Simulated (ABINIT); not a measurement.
# Bands of LiBr along high-symmetry lines

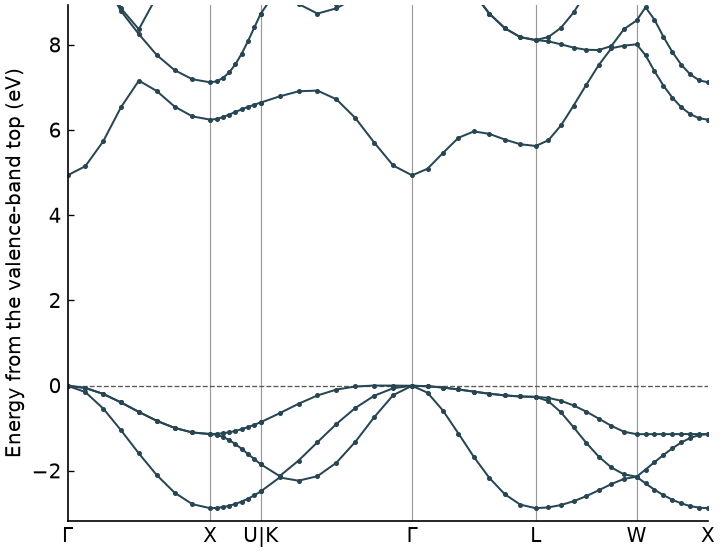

LiBr (space group Fm3̄m, No. 225), with a = 5.501 Å. The bands below were calculated in ABINIT with the PBE functional (a plane-wave cutoff of 898 eV). Dots are the computed points. Zero is the top of the valence band.

Along this path the valence-band top lies between Γ and K (about 25 % of the way from Γ) and the conduction-band bottom at Γ. The gap is 4.93 eV, only 5 meV less than the smallest vertical one. The uppermost set of filled bands, three in number, spans 2.9 eV on these lines. PBE as a rule gives too small a gap, so the measured one is probably larger. The run leaves out spin–orbit coupling, which splits some of these bands by up to a few tenths of an eV.

| point | highest filled (eV) | lowest empty (eV) | difference (eV) |
| --- | --- | --- | --- |
| Γ | 0.00 | 4.93 | 4.94 |
| X | −1.14 | 6.24 | 7.38 |
| U | −0.86 | 6.64 | 7.50 |
| K | −0.86 | 6.64 | 7.50 |
| L | −0.27 | 5.62 | 5.89 |
| W | −1.14 | 8.01 | 9.15 |

Wall times in the study that this comes from, which may hold more runs than are used here (ABINIT, PBE, LiBr, 2 atoms, cutoff 33 Ha), all on 4 MPI ranks of Intel Xeon Platinum 8259CL at 2.50GHz (Skylake/Cascade Lake), shared host:

| run | k-mesh | wall time |
| --- | --- | --- |
| SCF | 6×6×6 | 7.5 s |
| bands | – | 9.5 s |

Each time is that of one step. Some steps read the files of earlier runs, which need not all be listed here.
